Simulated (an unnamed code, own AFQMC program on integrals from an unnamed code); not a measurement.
# C2H (doublet): quantum Monte Carlo beside coupled cluster as a free ligand, def2-SVP, part 2 of 2

unnamed code, Gaussian basis, and an in-house AFQMC program on its integrals; all values are calculated; def2-SVP, frozen cores. Earlier steps stand in the parts before.

## (14) CCSD(T) on UHF

Input file in.yaml:

```yaml
crystal:
  periodic: [false, false, false]
  atoms:
    - {symbol: C, position_ang: [1.623285, -0.449269, 1.208297]}
    - {symbol: C, position_ang: [0.660790, -0.244360, 0.500507]}
    - {symbol: H, position_ang: [2.477925, -0.631171, 1.836795]}
basis:
  gaussian: {orbitals: def2-SVP}
magnetization: {spin_polarized: true, initial_magnetization: 1}
correlation: {method: ccsd_t, electrons: outside_noble_gas, hamiltonian_folder: ham}
```

Run with:

```sh
> dft run in.yaml --threads 2 --pin off --events-out ev --progress --plain --max-ram 34560MiB --backend cuda --devices 0, --max-vram 37GiB
```

The log of the run (excerpt; [...] marks lines left out):

```text
Functional definition: HF
  name "HF"
  cite "Fock, Z. Phys. 61, 126 (1930) doi:10.1007/BF01340294"
  parent pbe
[...]
343 factors; integrals over basis functions are off by at most 1.4e-3 eV
[...]
mean field -2070.59588676 eV, -76.0929953381 hartree, gradient 2.7e-6 eV, S^2 1.164207; 7 other end points of the search recorded, 0 dependent functions left out
[...]
2 core orbitals not correlated: weight in the atoms' cores, before any rotation towards them, 1.000 or more for the frozen orbitals, at most 0.000 for the correlated occupied ones
reference -2070.59588676 eV, -76.0929953381 hartree; 5, 4 occupied and 26, 27 virtual orbitals, 343 factors
second order -5.27660568 eV of doubles, -0.00000000 eV of singles
cycle   1  -6.30523250 eV  change    2.3e-7 eV  update   2.5e-6
perturbative correction -0.27225919 eV, -0.0100053407 hartree
Total energy: -2077.17337845 eV, -76.3347136993 hartree
```

Wall time 14 s (1 × NVIDIA H100 80GB HBM3 with 2 threads of AMD EPYC 7R13 (Zen 3), shared host); peak host memory 1.5 GiB.

From the report: ⟨S²⟩ of the determinant 1.164 (pure doublet: 0.75); correlation -6.5775 eV; T1 0.066; largest double amplitude 0.11.

This run also writes the integrals to the folder ham.

## (15) CCSDT(Q) on UHF

in.yaml: that of step 14 with these lines changed.

```diff
@@ -9,2 +9,2 @@
 magnetization: {spin_polarized: true, initial_magnetization: 1}
-correlation: {method: ccsd_t, electrons: outside_noble_gas, hamiltonian_folder: ham}
+correlation: {method: ccsdt_q, electrons: outside_noble_gas}
```

Launched as before.

The log of the run (excerpt; [...] marks lines left out):

```text
Functional definition: HF
  name "HF"
  cite "Fock, Z. Phys. 61, 126 (1930) doi:10.1007/BF01340294"
  parent pbe
[...]
576 factors; integrals over basis functions are off by at most 1.6e-7 eV
[...]
mean field -2070.59589876 eV, -76.0929957791 hartree, gradient 3.6e-6 eV, S^2 1.164207; 7 other end points of the search recorded, 0 dependent functions left out
[...]
reference -2070.59589876 eV, -76.0929957791 hartree; 5, 4 occupied and 26, 27 virtual orbitals, 576 factors
second order -5.27661907 eV of doubles, -0.00000000 eV of singles
cycle   1  -5.61189079 eV  change   -3.4e-1 eV  update   1.0e-1
[...]
cycle  17  -6.62157360 eV  change   -9.9e-7 eV  update   8.1e-7
perturbative correction -0.02667765 eV, -0.0009803856 hartree
Total energy: -2077.24415001 eV, -76.3373145064 hartree
```

Run time: 19 s. Hardware: 1 × NVIDIA H100 80GB HBM3 with 2 threads of AMD EPYC 7R13 (Zen 3), shared host; peak host memory 1.5 GiB.

From the report: ⟨S²⟩ of the determinant 1.164 (pure doublet: 0.75); correlation -6.6483 eV; T1 0.070; largest double amplitude 0.12.

## (16) CCSDTQ on UHF

in.yaml: that of step 15 with these lines changed.

```diff
@@ -9,2 +9,2 @@
 magnetization: {spin_polarized: true, initial_magnetization: 1}
-correlation: {method: ccsdt_q, electrons: outside_noble_gas}
+correlation: {method: ccsdtq, electrons: outside_noble_gas}
```

Same command.

The log of the run (excerpt; [...] marks lines left out):

```text
Functional definition: HF
  name "HF"
  cite "Fock, Z. Phys. 61, 126 (1930) doi:10.1007/BF01340294"
  parent pbe
[...]
576 factors; integrals over basis functions are off by at most 1.6e-7 eV
[...]
mean field -2070.59589876 eV, -76.0929957791 hartree, gradient 3.6e-6 eV, S^2 1.164207; 7 other end points of the search recorded, 0 dependent functions left out
[...]
2 core orbitals not correlated: weight in the atoms' cores, before any rotation towards them, 1.000 or more for the frozen orbitals, at most 0.000 for the correlated occupied ones
reference -2070.59589876 eV, -76.0929957791 hartree; 5, 4 occupied and 26, 27 virtual orbitals, 576 factors
second order -5.27661907 eV of doubles, -0.00000000 eV of singles
cycle   1  -5.61189079 eV  change   -3.4e-1 eV  update   1.0e-1
[...]
cycle  22  -6.64756242 eV  change   -3.7e-8 eV  update   3.2e-7
Total energy: -2077.24346118 eV, -76.3372891922 hartree
```

Wall time 49 s (1 × NVIDIA H100 80GB HBM3 with 2 threads of AMD EPYC 7R13 (Zen 3), shared host); peak host memory 1.5 GiB.

From the report: ⟨S²⟩ of the determinant 1.164 (pure doublet: 0.75); correlation -6.6476 eV; T1 0.070; largest double amplitude 0.12.

## (17) CCSD(T) on UHF

in.yaml: that of step 16 with these lines changed.

```diff
@@ -7,4 +7,4 @@
 basis:
-  gaussian: {orbitals: def2-SVP}
+  gaussian: {orbitals: def2-TZVPP}
 magnetization: {spin_polarized: true, initial_magnetization: 1}
-correlation: {method: ccsdtq, electrons: outside_noble_gas}
+correlation: {method: ccsd_t, electrons: outside_noble_gas}
```

The command is unchanged.

The log of the run (excerpt; [...] marks lines left out):

```text
Functional definition: HF
  name "HF"
  cite "Fock, Z. Phys. 61, 126 (1930) doi:10.1007/BF01340294"
  parent pbe
[...]
463 factors; integrals over basis functions are off by at most 1.1e-3 eV
[...]
mean field -2072.95579986 eV, -76.1797205450 hartree, gradient 2.0e-6 eV, S^2 1.149796; 8 other end points of the search recorded, 0 dependent functions left out
[...]
2 core orbitals not correlated: weight in the atoms' cores, before any rotation towards them, 1.000 or more for the frozen orbitals, at most 0.000 for the correlated occupied ones
reference -2072.95579986 eV, -76.1797205450 hartree; 5, 4 occupied and 69, 70 virtual orbitals, 463 factors
second order -6.51368848 eV of doubles, -0.00000000 eV of singles
cycle   1  -7.47118171 eV  change    3.5e-7 eV  update   1.2e-6
perturbative correction -0.40018880 eV, -0.0147066670 hartree
Total energy: -2080.82717037 eV, -76.4689880758 hartree
```

Wall time 25 s (1 × NVIDIA H100 80GB HBM3 with 2 threads of AMD EPYC 7R13 (Zen 3), shared host); peak host memory 1.5 GiB.

From the report: ⟨S²⟩ of the determinant 1.150 (pure doublet: 0.75); correlation -7.8714 eV; T1 0.065; largest double amplitude 0.08.

## (18) CCSD(T) on UHF

in.yaml: that of step 17 with these lines changed.

```diff
@@ -7,3 +7,3 @@
 basis:
-  gaussian: {orbitals: def2-TZVPP}
+  gaussian: {orbitals: "def2-QZVPP.json"}
 magnetization: {spin_polarized: true, initial_magnetization: 1}
```

Launched as before.

The log of the run (excerpt; [...] marks lines left out):

```text
Functional definition: HF
  name "HF"
  cite "Fock, Z. Phys. 61, 126 (1930) doi:10.1007/BF01340294"
  parent pbe
[...]
866 factors; integrals over basis functions are off by at most 1.2e-3 eV
[...]
mean field -2073.03825705 eV, -76.1827507909 hartree, gradient 2.5e-6 eV, S^2 1.149657; 7 other end points of the search recorded, 0 dependent functions left out
[...]
2 core orbitals not correlated: weight in the atoms' cores, before any rotation towards them, 1.000 or more for the frozen orbitals, at most 0.000 for the correlated occupied ones
reference -2073.03825705 eV, -76.1827507909 hartree; 5, 4 occupied and 137, 138 virtual orbitals, 866 factors
second order -6.97201419 eV of doubles, -0.00000000 eV of singles
cycle   1  -7.85078995 eV  change   -2.2e-7 eV  update   1.9e-6
perturbative correction -0.43778584 eV, -0.0160883330 hartree
Total energy: -2081.32683285 eV, -76.4873503333 hartree
```

Run time: 30 s. Hardware: 1 × NVIDIA H100 80GB HBM3 with 2 threads of AMD EPYC 7R13 (Zen 3), shared host; peak host memory 1.5 GiB.

From the report: ⟨S²⟩ of the determinant 1.150 (pure doublet: 0.75); correlation -8.2886 eV; T1 0.066; largest double amplitude 0.06.

## (19) Phaseless AFQMC, CISD trial on UHF

It reads the integrals that the CCSD(T) run on this determinant wrote.

Run with:

```sh
> afqmc ham --method phaseless --trial cisd --walkers 4000 --populations 20 --least-time 60 --time-step 0.005 --steps-per-block 50 --equilibration-blocks 56 --max-blocks 4000 --target-error 0.00018 --factor-cut 1e-05 --start spin_pure --seed 2581 --release-times 0.24,0.51,0.99,1.62,2.4 --release-step 0.03 --release-every 3 --taylor-order 6
```

The log of the run:

```text
orbitals 31  electrons 5 4  factors 235 of 343
reference energy -76.09299534 Eh
CCSD correlation -0.23171288 Eh in 13 cycles, weight of the determinant in the CISD state 0.8169
energy of the start -76.303588 Eh
 block  time / (1/Eh)  mean weight  energy / Eh
     1     0.250  1.0001  -76.314153
     2     0.500  1.0001  -76.322418
     3     0.750  1.0001  -76.327039
     4     1.000  1.0000  -76.329400
     5     1.250  0.9998  -76.333508
     6     1.500  1.0000  -76.335372
     7     1.750  1.0001  -76.334238
     8     2.000  1.0000  -76.335221
     9     2.250  0.9999  -76.334571
    10     2.500  1.0001  -76.334244
    13     3.250  0.9999  -76.335975
    16     4.000  0.9998  -76.335977
    19     4.750  1.0000  -76.336988
    22     5.500  1.0000  -76.336849
    25     6.250  1.0004  -76.337306
    28     7.000  1.0000  -76.335192
    31     7.750  1.0003  -76.335193
    34     8.500  1.0001  -76.337493
    37     9.250  1.0000  -76.339616
    40    10.000  1.0002  -76.337679
    43    10.750  0.9995  -76.336027
    46    11.500  1.0001  -76.336324
    49    12.250  0.9997  -76.335805
    52    13.000  0.9997  -76.337458
    55    13.750  0.9999  -76.336425
    58    14.500  0.9997  -76.335282
    61    15.250  0.9999  -76.335541
    64    16.000  1.0000  -76.337510
    67    16.750  1.0000  -76.334206
    70    17.500  1.0000  -76.336850
    73    18.250  1.0000  -76.336196
    76    19.000  1.0002  -76.336537
    79    19.750  0.9998  -76.336651
    82    20.500  0.9996  -76.334424
    85    21.250  1.0000  -76.335555
    88    22.000  0.9999  -76.336630
    91    22.750  0.9996  -76.336435
    94    23.500  1.0000  -76.334984
    97    24.250  1.0001  -76.334614
   100    25.000  1.0000  -76.335063
   103    25.750  1.0001  -76.336108
   106    26.500  1.0000  -76.335740
   109    27.250  0.9999  -76.338562
   112    28.000  0.9998  -76.336095
   115    28.750  0.9998  -76.334930
   118    29.500  0.9995  -76.335497
   121    30.250  1.0000  -76.335149
   124    31.000  1.0002  -76.334706
   127    31.750  1.0001  -76.334628
   130    32.500  0.9996  -76.337038
   133    33.250  0.9998  -76.335983
   136    34.000  1.0002  -76.335851
   139    34.750  0.9998  -76.336727
   142    35.500  1.0002  -76.335958
   145    36.250  0.9997  -76.335914
   148    37.000  1.0001  -76.336586
   151    37.750  1.0000  -76.336321
   154    38.500  0.9996  -76.336241
error from the spread of 20 populations
released: time / (1/Eh)  energy / Eh  error  mean overlap
  0.24  -76.336291  0.000164  0.9984
  0.51  -76.336767  0.000171  0.9970
  0.99  -76.337113  0.000111  0.9933
  1.62  -76.337251  0.000160  0.9917
  2.40  -76.337427  0.000193  0.9902
energy -76.335773 +/- 0.000156 Eh
```

Energy -2077.2022 ± 0.0042 eV. Caveats: constraint bias not in the error.

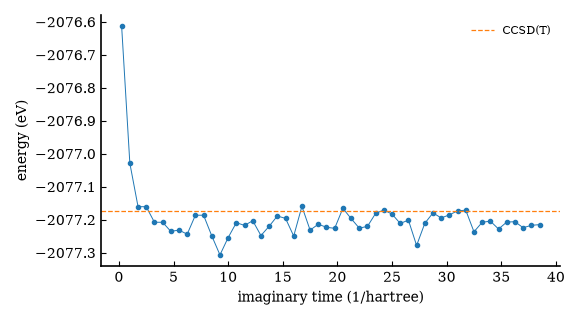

Block energies along the walk.

## (20) Phaseless AFQMC, single-determinant trial on UHF

It reads the integrals that the CCSD(T) run on this determinant wrote.

Run with:

```sh
> afqmc ham --method phaseless --trial hf --walkers 4000 --populations 20 --least-time 40 --time-step 0.005 --steps-per-block 20 --equilibration-blocks 224 --max-blocks 4000 --target-error 0.0009000000000000001 --factor-cut 1e-05 --start spin_pure --seed 246 --taylor-order 6
```

The log of the run:

```text
orbitals 31  electrons 5 4  factors 235 of 343
reference energy -76.09299534 Eh
CCSD correlation -0.23171288 Eh in 13 cycles, weight of the determinant in the CISD state 0.8169
energy of the start -76.106732 Eh
 block  time / (1/Eh)  mean weight  energy / Eh
     1     0.100  1.0012  -76.161402
     2     0.200  1.0014  -76.202250
     3     0.300  1.0016  -76.230193
     4     0.400  1.0016  -76.251748
     5     0.500  1.0012  -76.270631
     6     0.600  1.0008  -76.286178
     7     0.700  1.0008  -76.294299
     8     0.800  1.0011  -76.303737
     9     0.900  1.0007  -76.308787
    10     1.000  1.0006  -76.312026
    12     1.200  1.0000  -76.319664
    23     2.300  0.9999  -76.336403
    34     3.400  1.0000  -76.338115
    45     4.500  1.0000  -76.339920
    56     5.600  0.9998  -76.336190
    67     6.700  0.9996  -76.347782
    78     7.800  1.0002  -76.334939
    89     8.900  1.0004  -76.339058
   100    10.000  1.0000  -76.341021
   111    11.100  1.0004  -76.339121
   122    12.200  1.0000  -76.332745
   133    13.300  1.0000  -76.334829
   144    14.400  1.0000  -76.336712
   155    15.500  1.0002  -76.329600
   166    16.600  0.9999  -76.339521
   177    17.700  1.0001  -76.350308
   188    18.800  1.0001  -76.335354
   199    19.900  0.9998  -76.332206
   210    21.000  1.0000  -76.340673
   221    22.100  0.9999  -76.331749
   232    23.200  0.9996  -76.337999
   243    24.300  1.0001  -76.335085
   254    25.400  1.0001  -76.348195
   265    26.500  0.9998  -76.334357
   276    27.600  0.9998  -76.331929
   287    28.700  0.9999  -76.340722
   298    29.800  1.0001  -76.337239
   309    30.900  1.0002  -76.337191
   320    32.000  1.0001  -76.335145
   331    33.100  0.9998  -76.339999
   342    34.200  0.9998  -76.334724
   353    35.300  1.0003  -76.338913
   364    36.400  1.0000  -76.339755
   375    37.500  0.9998  -76.334519
   386    38.600  1.0002  -76.336294
   397    39.700  1.0006  -76.334279
   408    40.800  0.9999  -76.339451
   419    41.900  0.9998  -76.334198
   430    43.000  0.9998  -76.339008
   441    44.100  0.9999  -76.332930
   452    45.200  1.0000  -76.336250
error from the spread of 20 populations
energy -76.336614 +/- 0.000851 Eh
```

Energy -2077.2251 ± 0.0232 eV. Caveats: constraint bias not in the error.

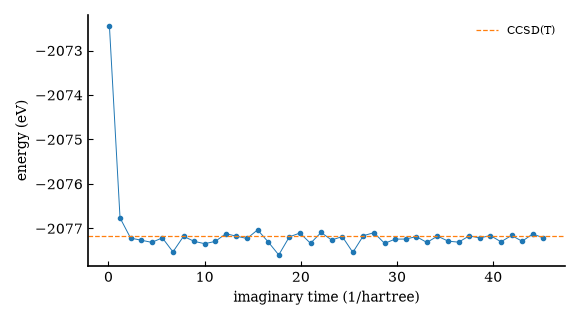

Block energies along the walk.

## (21) Free-projection AFQMC, CISD trial on UHF

It reads the integrals that the CCSD(T) run on this determinant wrote.

Run with:

```sh
> afqmc ham --method free --trial cisd --walkers 4000 --time-step 0.03 --max-blocks 4000 --target-error 0.00036 --factor-cut 1e-05 --seed 8657 --times 0,0.3,0.6,1.2,1.8,2.4,3.6,4.8,6 --taylor-order 8
```

The log of the run:

```text
orbitals 31  electrons 5 4  factors 235 of 343
reference energy -76.09299534 Eh
CCSD correlation -0.23171288 Eh in 13 cycles, weight of the determinant in the CISD state 0.8169
repeat  energy at the last time / Eh  error
    10  -76.337318  0.000708
    20  -76.337400  0.000423
    30  -76.337254  0.000365
    40  -76.337349  0.000322
time / (1/Eh)  energy / Eh  error  mean overlap
  0.00  -76.324732  0.000061  1.2242
  0.30  -76.331976  0.000069  1.2260
  0.60  -76.334577  0.000077  1.2274
  1.20  -76.336154  0.000104  1.2321
  1.80  -76.336469  0.000100  1.2403
  2.40  -76.336769  0.000106  1.2464
  3.60  -76.337011  0.000151  1.2608
  4.80  -76.336875  0.000226  1.2814
  6.00  -76.337337  0.000315  1.2868
energy -76.337337 +/- 0.000315 Eh
```

Energy -2077.2448 ± 0.0086 eV. Caveats: remainder of the start not in the error; start is not spin pure.

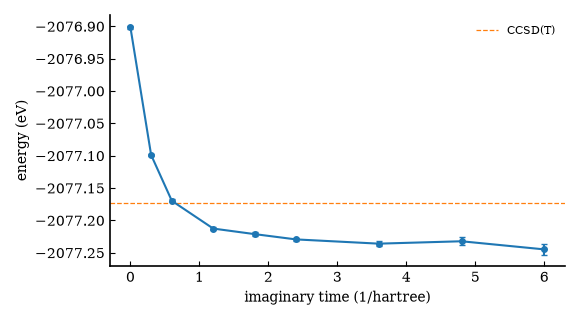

Energy against projection time, with error bars.

## (22) AFQMC on the ladder

On the ROHF determinant, counted from CCSDTQ (a yardstick, not exact):

```tsv
level	energy (eV)	from CCSDTQ (kJ/mol)	statistical error (kJ/mol)
HF	-2070.1294	+686.4	
MP2	-2076.3756	+83.7	
CCSD	-2076.9008	+33.1	
CCSD(T)	-2077.1984	+4.4	
CCSDT(Q)	-2077.2463	-0.3	
CCSDTQ	-2077.2435	0.0	
Phaseless AFQMC, CISD trial, step 0.005, 4000 walkers	-2077.1924	+4.9	0.5
Phaseless AFQMC, single-determinant trial, step 0.005, 4000 walkers	-2076.9179	+31.4	2.3
Free-projection AFQMC, CISD trial, step 0.03, 4000 walkers	-2077.2427	+0.1	0.7
```

On the UHF determinant, counted from CCSDTQ (a yardstick, not exact):

```tsv
level	energy (eV)	from CCSDTQ (kJ/mol)	statistical error (kJ/mol)
HF	-2070.5959	+641.4	
MP2	-2075.8725	+132.3	
CCSD	-2076.9011	+33.0	
CCSD(T)	-2077.1734	+6.8	
CCSDT(Q)	-2077.2442	-0.1	
CCSDTQ	-2077.2435	0.0	
Phaseless AFQMC, CISD trial, step 0.005, 4000 walkers	-2077.2022	+4.0	0.4
Phaseless AFQMC, single-determinant trial, step 0.005, 4000 walkers	-2077.2251	+1.8	2.2
Free-projection AFQMC, CISD trial, step 0.03, 4000 walkers	-2077.2448	-0.1	0.8
```

The functionals' totals stand on their own zeros and serve differences with other points: PBE -2080.193 eV; r2SCAN -2081.706 eV; PBE0 -2080.322 eV; B3LYP -2083.032 eV; wB97M-V -2082.052 eV; B2PLYP -2080.790 eV.

## (23) Summary of results

The summary covers parts 1 to 2.

```
                                                     quantity               value
                                  CCSD(T) on ROHF from CCSDTQ         +4.4 kJ/mol
              Phaseless AFQMC, CISD trial on ROHF from CCSDTQ   +4.9 ± 0.5 kJ/mol
Phaseless AFQMC, single-determinant trial on ROHF from CCSDTQ  +31.4 ± 2.3 kJ/mol
        Free-projection AFQMC, CISD trial on ROHF from CCSDTQ   +0.1 ± 0.7 kJ/mol
                                   CCSD(T) on UHF from CCSDTQ         +6.8 kJ/mol
               Phaseless AFQMC, CISD trial on UHF from CCSDTQ   +4.0 ± 0.4 kJ/mol
 Phaseless AFQMC, single-determinant trial on UHF from CCSDTQ   +1.8 ± 2.2 kJ/mol
         Free-projection AFQMC, CISD trial on UHF from CCSDTQ   -0.1 ± 0.8 kJ/mol
```

On ROHF the phaseless walk with the CISD trial lies +4.9 kJ/mol from CCSDTQ, 10 times its error bar. A single-determinant trial moves the result by +26.5 kJ/mol. Free projection has no constraint; at the last time it gives +0.1 ± 0.7 kJ/mol. On UHF the phaseless walk with the CISD trial lies +4.0 kJ/mol from CCSDTQ, 10 times its error bar. Free projection has no constraint; at the last time it gives -0.1 ± 0.8 kJ/mol, and from a start that isn't spin pure other spins can mix in. Error bars are statistical and leave out the constraint, the time step and what remains of the start.
